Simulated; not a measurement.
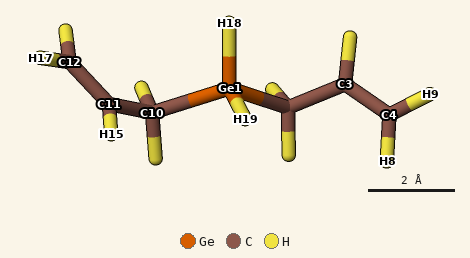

*The structure (stick view, seen at a tilt; atoms are numbered from 1 in the order of the input). Sticks mark near contacts.*

Bond lengths as drawn: C–C 1.35 to 1.49 Å, C–Ge 1.99 Å, C–H 1.10 to 1.11 Å and Ge–H 1.55 Å.

**Single-point calculation, with input and output: C6H12Ge**

System: C6H12Ge (Ge(eta1-allyl)2H2).
Method: RKS BHLYP/def2-mTZVP.

The geometry comes from this level: PBE-D4/def2-SVP. Figures and captions count atoms from 1; the log counts them from 0 in places.

**Input file**
```yaml
crystal:
  periodic: [false, false, false]
  atoms:
    - {symbol: Ge, position_ang: [-0.317539, 0.003008, -0.227427]}
    - {symbol: C, position_ang: [-0.347823, -0.164522, 1.758899]}
    - {symbol: C, position_ang: [-1.747320, -0.137411, 2.282110]}
    - {symbol: C, position_ang: [-2.442344, -1.201365, 2.729835]}
    - {symbol: H, position_ang: [0.255079, 0.679554, 2.156412]}
    - {symbol: H, position_ang: [0.171000, -1.110056, 2.020400]}
    - {symbol: H, position_ang: [-2.251008, 0.847367, 2.257985]}
    - {symbol: H, position_ang: [-1.991947, -2.207655, 2.772845]}
    - {symbol: H, position_ang: [-3.484260, -1.103595, 3.071102]}
    - {symbol: C, position_ang: [1.554823, 0.154648, -0.895086]}
    - {symbol: C, position_ang: [1.598935, 0.138321, -2.388657]}
    - {symbol: C, position_ang: [1.810389, 1.206045, -3.182857]}
    - {symbol: H, position_ang: [2.115885, -0.699099, -0.458867]}
    - {symbol: H, position_ang: [1.980081, 1.092369, -0.481058]}
    - {symbol: H, position_ang: [1.402089, -0.840600, -2.865120]}
    - {symbol: H, position_ang: [2.005075, 2.207543, -2.762795]}
    - {symbol: H, position_ang: [1.795020, 1.117019, -4.279866]}
    - {symbol: H, position_ang: [-1.111231, 1.269012, -0.657833]}
    - {symbol: H, position_ang: [-0.994913, -1.250592, -0.850011]}
basis:
  gaussian: {orbitals: def2-mTZVP}
hamiltonian: {xc: {name: BHLYP}, pseudopotentials: {relativity: none}}
output: {forces: true}
```

Run on 4 threads of Arm Neoverse V2, 23 GiB of memory available, shared host.

Launch command:
```bash
dft run in.yaml --threads 4 --pin off --events-out ev --progress --plain --max-ram 8704MiB
```

**Output**
```
Functional definition: BHLYP
  name "BHLYP"
  cite "Becke, J. Chem. Phys. 98, 1372 (1993) doi:10.1063/1.464304"
  cite "Becke, Phys. Rev. A 38, 3098 (1988) doi:10.1103/PhysRevA.38.3098"
  cite "Lee, Yang & Parr, Phys. Rev. B 37, 785 (1988) doi:10.1103/PhysRevB.37.785"
  parameter a = 0.5
  exchange = (1 - a)*b88_x + a*exact_x
  correlation = lyp_c
1830 factors; integrals over basis functions are off by at most 1.2e-3 eV
mean field evaluation 1: about -62921.4663 eV, gradient 6.5e1 eV
mean field evaluation 2: about -62924.0233 eV, gradient 5.6e1 eV
mean field evaluation 4: about -62931.5099 eV, gradient 3.0e0 eV
mean field evaluation 8: about -62931.5166 eV, gradient 2.0e-1 eV
mean field evaluation 16: about -62931.5167 eV, gradient 5.2e-5 eV
mean field -62931.51669128 eV, -2312.6905818905 hartree, gradient 5.2e-5 eV, S^2 0.000000; 0 other end points of the search recorded, 0 dependent functions left out
the calculation of the forces begins
reference -62931.51695285 eV, -2312.6905915028 hartree; 40, 40 occupied and 146, 146 virtual orbitals, 1830 factors
Total energy: -62931.51695285 eV, -2312.6905915028 hartree
Atom 0 at    -0.317539     0.003008    -0.227427 Å, force    -0.119199     0.000125    -0.085485 eV/Å
Atom 1 at    -0.347823    -0.164522     1.758899 Å, force     0.487727    -0.058341     0.154502 eV/Å
Atom 2 at    -1.747320    -0.137411     2.282110 Å, force    -0.886192    -0.522915     0.447355 eV/Å
Atom 3 at    -2.442344    -1.201365     2.729835 Å, force     0.427207     0.613565    -0.242578 eV/Å
Atom 4 at     0.255079     0.679554     2.156412 Å, force    -0.486371    -0.663858    -0.183879 eV/Å
Atom 5 at     0.171000    -1.110056     2.020400 Å, force    -0.416189     0.728930    -0.108945 eV/Å
Atom 6 at    -2.251008     0.847367     2.257985 Å, force     0.400585    -0.819998     0.036208 eV/Å
Atom 7 at    -1.991947    -2.207655     2.772845 Å, force    -0.384321     0.833415    -0.027136 eV/Å
Atom 8 at    -3.484260    -1.103595     3.071102 Å, force     0.868896    -0.086201    -0.290640 eV/Å
Atom 9 at     1.554823     0.154648    -0.895086 Å, force     0.304656     0.052112     0.413313 eV/Å
Atom 10 at     1.598935     0.138321    -2.388657 Å, force     0.139767     0.529596    -0.979956 eV/Å
Atom 11 at     1.810389     1.206045    -3.182857 Å, force    -0.113030    -0.612524     0.478132 eV/Å
Atom 12 at     2.115885    -0.699099    -0.458867 Å, force    -0.323245     0.670596    -0.395635 eV/Å
Atom 13 at     1.980081     1.092369    -0.481058 Å, force    -0.244898    -0.723529    -0.364462 eV/Å
Atom 14 at     1.402089    -0.840600    -2.865120 Å, force     0.176757     0.814130     0.373616 eV/Å
Atom 15 at     2.005075     2.207543    -2.762795 Å, force    -0.150822    -0.830837    -0.361364 eV/Å
Atom 16 at     1.795020     1.117019    -4.279866 Å, force     0.010460     0.078203     0.916539 eV/Å
Atom 17 at    -1.111231     1.269012    -0.657833 Å, force     0.163031    -0.276007     0.094781 eV/Å
Atom 18 at    -0.994913    -1.250592    -0.850011 Å, force     0.145182     0.273539     0.125635 eV/Å
Dipole moment:     0.134016    -0.000921     0.096551 e Å
```

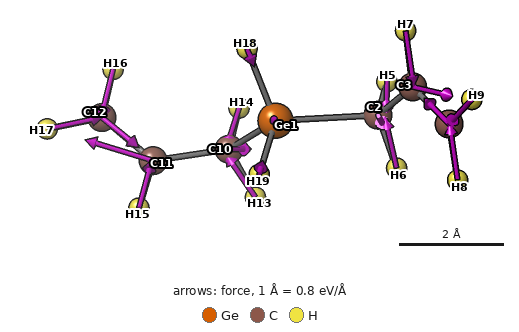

*Forces on the atoms as pink arrows (ball-and-stick view, seen at a tilt; atoms are numbered from 1 in the order of the input).*

The largest act on C3, C11 (1.12 eV/Å); H8, H9, H16, H17 (0.92 eV/Å); H7, H15 (0.91 eV/Å); H6, H14 (0.85 eV/Å), among others. The geometry is not a stationary point of this energy.

**Key numbers**

```csv
quantity,value
outcome,converged
total energy,−62931.5170 eV
SCF solution under orbital rotations,stable
largest force (length of the vector),1.123 eV/Å
dipole moment,0.79 D
wall time,4.5 s (CPU time 17 s)
peak memory,0.56 GiB
```
